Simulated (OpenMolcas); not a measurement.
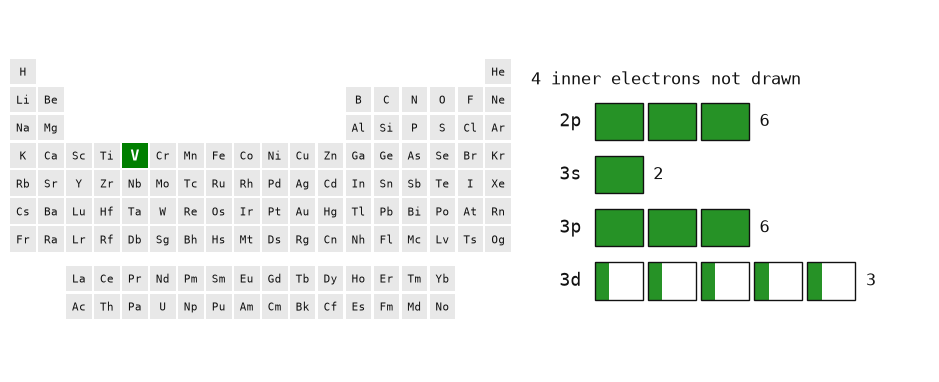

Left, the place of vanadium in the periodic table; right, the outer shells of the leading configuration of the lowest level: a box for each of the 2l + 1 orbitals, shaded by the share of the shell that is filled, with the electron count at the right.

**V²⁺: multiconfigurational calculation**

- system: V²⁺, among 2 point charges of −1.5 e at 2.25 Å, linear (D∞h), whose field is part of the energies.
- method: state-averaged CASSCF, active space 3 electrons in the shell 3d, basis ANO-RCC-VDZP, DKH2 scalar Hamiltonian, spin-orbit coupling by RASSI with atomic mean-field integrals (OpenMolcas)

## Log (extracts)
```
--- SEWARD ---
Basis set label: V.ANO-RCC...5S4P2D1F.

      Electronic valence basis set:
      ------------------
      Associated Effective Charge  23.000000 au
      Associated Actual Charge     23.000000 au
      Nuclear Model: Point charge

      Shell  nPrim  nBasis  Cartesian Spherical Contaminant
         s      21       5        X
         p      15       4        X
         d      10       2                 X
         f       6       1                 X
                  Relativistic Douglas-Kroll-Hess integrals:
                    - DKH order of Hamiltonian: 2
                    - DKH order of Properties : 0
                  Atomic mean-field integrals
--- RASSCF ---
Wave function specifications:
      -----------------------------

      Number of closed shell electrons          18
      Number of electrons in active shells       3
      Max number of holes in RAS1 space          0
      Max nr of electrons in RAS3 space          0
      Number of inactive orbitals                9
      Number of active orbitals                  5
      Number of secondary orbitals              20
      Spin quantum number                      1.5
      State symmetry                             1
Orbital specifications:
      -----------------------

      Symmetry species                           1   2
                                                ag  au
      Frozen orbitals                            0   0
      Inactive orbitals                          3   6
      Active orbitals                            5   0
      RAS1 orbitals                              0   0
      RAS2 orbitals                              5   0
      RAS3 orbitals                              0   0
      Secondary orbitals                         7  13
      Deleted orbitals                           0   0
      Number of basis functions                 15  19
      Number of CSFs                            10
      Number of root(s) required                10
      Iter CI   SX   CI       RASSCF       Energy    max ROT     max BLB   max BLB  Level Ln srch  Step   QN
          iter iter root      energy       change     param      element    value   shift minimum  type update
 Nr of preliminary CI iterations:   1
        1   1    6    0  -948.75955423    0.00E+00  -1.32E-01*   6  12 2 -1.46E-01*  0.37   0.00    SX    NO
        2   1    6    0  -948.81072138   -5.12E-02*  5.79E-02    4  10 2  8.97E-02*  0.47   0.00    SX    NO
        3   1    6    0  -948.81573010   -5.01E-03* -2.75E-02    6  12 2 -9.91E-03*  0.43   0.00    SX    NO
        4   1    6    0  -948.81652602   -7.96E-04*  1.83E-02    4  10 2  5.52E-03*  0.44   0.00    SX    NO
        5   1    5    0  -948.81674956   -2.24E-04*  1.97E-02    6   9 1  3.17E-03*  0.43   2.13    LS   YES
        6   1    6    0  -948.81683691   -8.74E-05*  8.43E-03    4  10 2 -7.70E-03*  0.42   1.05    QN   YES
        7   1    5    0  -948.81688254   -4.56E-05*  1.40E-03    4  10 2 -1.09E-03*  0.42   1.07    QN   YES
        8   1    5    0  -948.81688530   -2.76E-06* -5.13E-04    6  13 1 -2.48E-04*  0.42   1.37    QN   YES
        9   1    4    0  -948.81688556   -2.56E-07* -1.10E-05    5   8 2  1.79E-05   0.42   1.01    QN   YES
       10   1    3    0  -948.81688556   -4.97E-10  -4.68E-06    4   7 2  4.70E-06   0.42   1.32    QN   YES
      Convergence after 10 iterations
       11   1    3    0  -948.81688556   -3.82E-11  -4.68E-06    6  12 2 -3.66E-07   0.42   1.32    QN   YES
      Natural orbitals and occupation numbers for root  1
      sym 1:   1.000000   0.153174   0.153174   0.846826   0.846826
      Natural orbitals and occupation numbers for root  2
      sym 1:   1.000000   0.153174   0.846826   0.153174   0.846826
      Natural orbitals and occupation numbers for root  3
      sym 1:   0.936806   0.063194   1.000000   0.063194   0.936806
::    RASSCF root number  1 Total energy:   -948.84800362
::    RASSCF root number  2 Total energy:   -948.84800362
::    RASSCF root number  3 Total energy:   -948.84781906
::    RASSCF root number  4 Total energy:   -948.83684107
::    RASSCF root number  5 Total energy:   -948.83684107
::    RASSCF root number  6 Total energy:   -948.82648838
::    RASSCF root number  7 Total energy:   -948.82648838
::    RASSCF root number  8 Total energy:   -948.77917433
::    RASSCF root number  9 Total energy:   -948.77917433
::    RASSCF root number 10 Total energy:   -948.74002176
--- RASSCF ---
Wave function specifications:
      -----------------------------

      Number of closed shell electrons          18
      Number of electrons in active shells       3
      Max number of holes in RAS1 space          0
      Max nr of electrons in RAS3 space          0
      Number of inactive orbitals                9
      Number of active orbitals                  5
      Number of secondary orbitals              20
      Spin quantum number                      0.5
      State symmetry                             1
Orbital specifications:
      -----------------------

      Symmetry species                           1   2
                                                ag  au
      Frozen orbitals                            0   0
      Inactive orbitals                          3   6
      Active orbitals                            5   0
      RAS1 orbitals                              0   0
      RAS2 orbitals                              5   0
      RAS3 orbitals                              0   0
      Secondary orbitals                         7  13
      Deleted orbitals                           0   0
      Number of basis functions                 15  19
      Number of CSFs                            40
      Number of root(s) required                40
      Iter CI   SX   CI       RASSCF       Energy    max ROT     max BLB   max BLB  Level Ln srch  Step   QN
          iter iter root      energy       change     param      element    value   shift minimum  type update
 Nr of preliminary CI iterations:   1
        1   1    5    0  -948.72262960    0.00E+00   1.74E-02    7  14 1 -1.17E-02*  0.42   0.00    SX    NO
        2   1    6    0  -948.72376151   -1.13E-03*  4.96E-03    6  12 2 -1.44E-02*  0.40   0.00    SX    NO
        3   1    5    0  -948.72390406   -1.43E-04*  4.15E-03    6   9 1  1.16E-03*  0.40   0.00    SX    NO
        4   1    5    0  -948.72393311   -2.90E-05*  2.33E-03    6  12 2 -1.68E-03*  0.40   0.00    SX    NO
        5   1    5    0  -948.72394223   -9.13E-06*  2.97E-03    6   9 1  4.62E-04*  0.40   2.29    LS   YES
        6   1    5    0  -948.72394646   -4.23E-06*  1.30E-03    4  10 2  1.46E-03*  0.40   1.01    QN   YES
        7   1    5    0  -948.72394803   -1.57E-06* -1.56E-04    7  14 1  1.13E-04*  0.39   0.99    QN   YES
        8   1    4    0  -948.72394814   -1.14E-07* -6.48E-05    4   7 2 -3.99E-05   0.39   1.42    LS   YES
        9   1    3    0  -948.72394815   -1.08E-08*  6.59E-06    4   7 2 -1.09E-05   0.39   1.00    QN   YES
       10   1    3    0  -948.72394815   -1.02E-10  -5.43E-07    5   8 2 -1.91E-06   0.39   1.13    QN   YES
      Convergence after 10 iterations
       11   1    3    0  -948.72394815   -2.73E-12  -5.43E-07    6  12 2 -2.97E-07   0.39   1.13    QN   YES
      Natural orbitals and occupation numbers for root  1
      sym 1:   0.500000   0.824753   0.350493   0.500000   0.824753
      Natural orbitals and occupation numbers for root  2
      sym 1:   0.500000   0.824753   0.350493   0.500000   0.824753
      Natural orbitals and occupation numbers for root  3
      sym 1:   0.500000   1.000000  -0.000000   0.500000   1.000000
::    RASSCF root number  1 Total energy:   -948.78040156
::    RASSCF root number  2 Total energy:   -948.78040156
::    RASSCF root number  3 Total energy:   -948.77981066
::    RASSCF root number  4 Total energy:   -948.77981066
::    RASSCF root number  5 Total energy:   -948.77978578
::    RASSCF root number  6 Total energy:   -948.77978578
::    RASSCF root number  7 Total energy:   -948.77728843
::    RASSCF root number  8 Total energy:   -948.77728843
::    RASSCF root number  9 Total energy:   -948.77334574
::    RASSCF root number 10 Total energy:   -948.77334574
::    RASSCF root number 11 Total energy:   -948.76949186
::    RASSCF root number 12 Total energy:   -948.76651559
::    RASSCF root number 13 Total energy:   -948.76651559
::    RASSCF root number 14 Total energy:   -948.75667433
::    RASSCF root number 15 Total energy:   -948.75638283
::    RASSCF root number 16 Total energy:   -948.75638283
::    RASSCF root number 17 Total energy:   -948.74798867
::    RASSCF root number 18 Total energy:   -948.74587652
::    RASSCF root number 19 Total energy:   -948.74587652
::    RASSCF root number 20 Total energy:   -948.74519065
::    RASSCF root number 21 Total energy:   -948.74519065
::    RASSCF root number 22 Total energy:   -948.73788734
::    RASSCF root number 23 Total energy:   -948.73788734
::    RASSCF root number 24 Total energy:   -948.73769562
::    RASSCF root number 25 Total energy:   -948.73533345
::    RASSCF root number 26 Total energy:   -948.73533345
::    RASSCF root number 27 Total energy:   -948.73053969
::    RASSCF root number 28 Total energy:   -948.73053969
::    RASSCF root number 29 Total energy:   -948.69115499
::    RASSCF root number 30 Total energy:   -948.69115499
--- RASSI ---
SPIN-FREE ENERGIES:
  (Shifted by EMIN (a.u.) =       -948.8480036151)

 SF State       Relative EMIN(au)   Rel lowest level(eV)    D:o, cm**(-1)      L_eff

     1             0.0000000000        0.0000000000              0.0000         2.8
     2             0.0000000000        0.0000000000              0.0000         2.8
     3             0.0001845512        0.0050218927             40.5043         2.9
     4             0.0111625487        0.3037484247           2449.8963         3.0
     5             0.0111625487        0.3037484247           2449.8963         3.0
     6             0.0215152380        0.5854594524           4722.0489         3.0
     7             0.0215152380        0.5854594524           4722.0489         3.0
    11             0.0676020548        1.8395456229          14836.9360         4.0
    12             0.0676020548        1.8395456229          14836.9360         4.0
    13             0.0681929506        1.8556247185          14966.6227         5.0
    14             0.0681929506        1.8556247185          14966.6227         5.0
    15             0.0682178316        1.8563017645          14972.0834         4.1
    16             0.0682178316        1.8563017645          14972.0834         4.1
     8             0.0688292854        1.8729402688          15106.2820         1.3
     9             0.0688292854        1.8729402688          15106.2820         1.3
    17             0.0707151822        1.9242581368          15520.1885         3.9
    18             0.0707151822        1.9242581368          15520.1885         3.9
    19             0.0746578758        2.0315442943          16385.5098         3.2
    20             0.0746578758        2.0315442943          16385.5098         3.2
    21             0.0785117583        2.1364137804          17231.3392         3.7
    22             0.0814880294        2.2174022416          17884.5552         2.8
    23             0.0814880294        2.2174022416          17884.5552         2.8
    24             0.0913292878        2.4851965267          20044.4618         1.4
    25             0.0916207876        2.4931286406          20108.4386         4.8
    26             0.0916207876        2.4931286406          20108.4386         4.8
    27             0.1000149439        2.7215452679          21950.7429         2.2
    28             0.1021270942        2.7790198077          22414.3064         3.1
    29             0.1021270942        2.7790198077          22414.3064         3.1
    30             0.1028129605        2.7976831788          22564.8366         4.8
    31             0.1028129605        2.7976831788          22564.8366         4.8
    10             0.1079818556        2.9383359797          23699.2779         1.1
    32             0.1101162784        2.9964165824          24167.7296         4.6
    33             0.1101162784        2.9964165824          24167.7296         4.6
    34             0.1103079933        3.0016334129          24209.8062         4.6
    35             0.1126701677        3.0659114526          24728.2435         4.1
    36             0.1126701677        3.0659114526          24728.2435         4.1
    37             0.1174639272        3.1963562939          25780.3521         1.7
    38             0.1174639272        3.1963562939          25780.3521         1.7
    39             0.1568486234        4.2680684731          34424.2938         3.1
    40             0.1568486234        4.2680684731          34424.2938         3.1
Eigenvalues of complex Hamiltonian:
   -----------------------------------
  (Shifted by EMIN (a.u.) =       -948.8480036151)

 SO State       Relative EMIN(au)   Rel lowest level(eV)    D:o, cm**(-1)     J-value

     1            -0.0013306912        0.0000000000              0.0000         1.7
     2            -0.0013306912        0.0000000000              0.0000         1.7
     3            -0.0006932392        0.0173459531            139.9045         2.2
     4            -0.0006932392        0.0173459531            139.9045         2.2
     5            -0.0003271774        0.0273070019            220.2458         3.0
     6            -0.0003271774        0.0273070019            220.2458         3.0
     7             0.0003526310        0.0458055291            369.4465         2.8
     8             0.0003526310        0.0458055291            369.4465         2.8
     9             0.0009120988        0.0610294233            492.2355         3.8
    10             0.0009120988        0.0610294233            492.2355         3.8
    11             0.0011774356        0.0682496073            550.4702         4.2
    12             0.0011774356        0.0682496073            550.4702         4.2
    13             0.0103874466        0.3188667726           2571.8340         2.7
    14             0.0103874466        0.3188667726           2571.8340         2.7
    15             0.0109011036        0.3328440925           2684.5687         2.9
    16             0.0109011036        0.3328440925           2684.5687         2.9
    17             0.0114100271        0.3466926070           2796.2645         2.9
    18             0.0114100271        0.3466926070           2796.2645         2.9
    19             0.0119135193        0.3603933256           2906.7682         2.5
    20             0.0119135193        0.3603933256           2906.7682         2.5
    21             0.0202930166        0.5884110656           4745.8553         1.8
    22             0.0202930166        0.5884110656           4745.8553         1.8
    23             0.0211376018        0.6113933988           4931.2203         2.2
    24             0.0211376018        0.6113933988           4931.2203         2.2
    25             0.0219447753        0.6333577086           5108.3744         2.2
    26             0.0219447753        0.6333577086           5108.3744         2.2
    27             0.0227183430        0.6544075583           5278.1529         1.6
    28             0.0227183430        0.6544075583           5278.1529         1.6
    29             0.0668112642        1.8542370663          14955.4305         1.6
    30             0.0668112642        1.8542370663          14955.4305         1.6
    31             0.0668968456        1.8565658564          14974.2135         2.2
    32             0.0668968456        1.8565658564          14974.2135         2.2
    33             0.0675026327        1.8730501634          15107.1684         2.7
    34             0.0675026327        1.8730501634          15107.1684         2.7
    35             0.0683580447        1.8963271078          15294.9096         1.4
    36             0.0683580447        1.8963271078          15294.9096         1.4
    37             0.0686022924        1.9029734264          15348.5158         1.8
    38             0.0686022924        1.9029734264          15348.5158         1.8
    39             0.0686096780        1.9031743993          15350.1367         1.9
    40             0.0686096780        1.9031743993          15350.1367         1.9
    41             0.0686386204        1.9039619613          15356.4889         2.8
Weights of the five most important spin-orbit-free states for each spin-orbit state.

 SO State  Total energy (au)           Spin-free states, spin, and weights
 -------------------------------------------------------------------------------------------------------
    1        -0.001331       3 1.5  0.4011    2 1.5  0.2988    1 1.5  0.2988    5 1.5  0.0006    4 1.5  0.0006
    2        -0.001331       3 1.5  0.4011    2 1.5  0.2988    1 1.5  0.2988    5 1.5  0.0006    4 1.5  0.0006
    3        -0.000693       3 1.5  0.4616    2 1.5  0.2676    1 1.5  0.2676    4 1.5  0.0014    5 1.5  0.0014
    4        -0.000693       3 1.5  0.4616    2 1.5  0.2676    1 1.5  0.2676    4 1.5  0.0014    5 1.5  0.0014
    5        -0.000327       1 1.5  0.4951    2 1.5  0.4951    3 1.5  0.0075    4 1.5  0.0011    5 1.5  0.0011
    6        -0.000327       1 1.5  0.4951    2 1.5  0.4951    3 1.5  0.0075    5 1.5  0.0011    4 1.5  0.0011
    7         0.000353       1 1.5  0.4978    2 1.5  0.4978    5 1.5  0.0021    4 1.5  0.0021   17 0.5  0.0001
    8         0.000353       1 1.5  0.4978    2 1.5  0.4978    5 1.5  0.0021    4 1.5  0.0021   17 0.5  0.0001
    9         0.000912       3 1.5  0.5382    1 1.5  0.2292    2 1.5  0.2292    4 1.5  0.0016    5 1.5  0.0016
   10         0.000912       3 1.5  0.5382    1 1.5  0.2292    2 1.5  0.2292    4 1.5  0.0016    5 1.5  0.0016
   11         0.001177       3 1.5  0.5911    1 1.5  0.2035    2 1.5  0.2035    4 1.5  0.0008    5 1.5  0.0008
   12         0.001177       3 1.5  0.5911    2 1.5  0.2035    1 1.5  0.2035    5 1.5  0.0008    4 1.5  0.0008
```

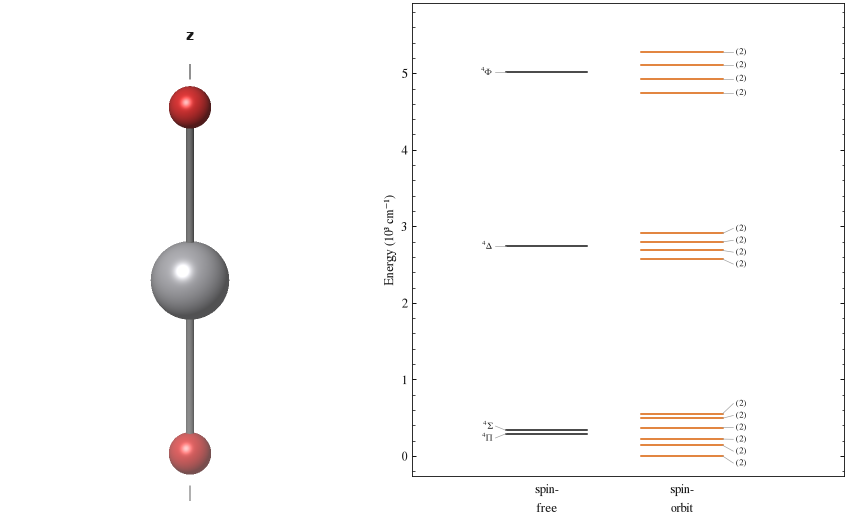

V²⁺ (3d³) among 2 point charges of −1.5 e at 2.25 Å, arranged as: linear (D∞h), with its levels. Labels give the representation in O, Td, D4 or D3 as the site allows (double group for half-integer spin) where it could be assigned and, in brackets, the degeneracy; spin-free states, where drawn, share the zero of the spin-orbit levels. The ground level is a Kramers doublet, 100 % from states of spin multiplicity 4. Its principal g values are 1.38, 1.38 and 2.08. The next level lies at 140 cm⁻¹. The lowest spin-free state is ⁴Π, from the free-ion F term; of the same spin there follow at 40 cm⁻¹ (⁴Σ), 2,450 cm⁻¹ (⁴Δ) and 4,720 cm⁻¹ (⁴Φ) above it.

## Input file
```
&GATEWAY
Coord
1

V 0.0 0.0 0.0
Basis=ANO-RCC-VDZP
Group=XYZ
NoMove
AngMom=0.0 0.0 0.0
AMFI
XField
1 Angstrom 0
0.000000 0.000000 2.250000 -1.500000
&SEWARD
&RASSCF
FileOrb=start.orb
Symmetry=1
Spin=4
nActEl=3 0 0
Inactive=3 6
Ras2=5 0
CIRoot=10 10 1
SDav=10
CIMx=300
Iter=120 100
PrWF=0.3
OrbListing=Nothing
MaxOrb=0
>>> COPY $Project.JobIph JOB001
&RASSCF
FileOrb=start.orb
Symmetry=1
Spin=2
nActEl=3 0 0
Inactive=3 6
Ras2=5 0
CIRoot=40 40 1
SDav=40
CIMx=300
Iter=120 100
PrWF=0.3
OrbListing=Nothing
MaxOrb=0
>>> COPY $Project.JobIph JOB002
&RASSI
NrOfJobIphs=2 10 40
1 2 3 4 5 6 7 8 9 10
1 2 3 4 5 6 7 8 9 10 11 12 13 14 15 16 17 18 19 20 21 22 23 24 25 26 27
28 29 30 31 32 33 34 35 36 37 38 39 40
IphNames
JOB001
JOB002
EJob
SpinOrbit
DIPRint=1.0
SOCoupling=1000.0
Subsets=2
Property=9
'ANGMOM' 1 'ANGMOM' 2 'ANGMOM' 3 'MLTPL  1' 1 'MLTPL  1' 2 'MLTPL  1' 3
'AMFI' 1 'AMFI' 2 'AMFI' 3
SOProperty=3
'ANGMOM' 1 'ANGMOM' 2 'ANGMOM' 3
```

The file start.orb holds starting orbitals from an earlier step. A driver script formed the levels outside the program, from RASSI's spin-orbit matrix and the active-space energies, averaged over the components of each term or state.

## Results in brief

- outcome: converged
- energy of the lowest spin-free term: −948.84800 hartree
- energy of the lowest spin-orbit level: −948.84933 hartree
- largest spread among components of a term: 0.0 cm⁻¹
- hardware: 1 CPU thread, shared host
- wall time: 11 s

## Notes

Without dynamic correlation the splittings between terms come out too large, often by 20 to 50 %. Caveats: point charges lack covalency, field too small at true ligand charges.
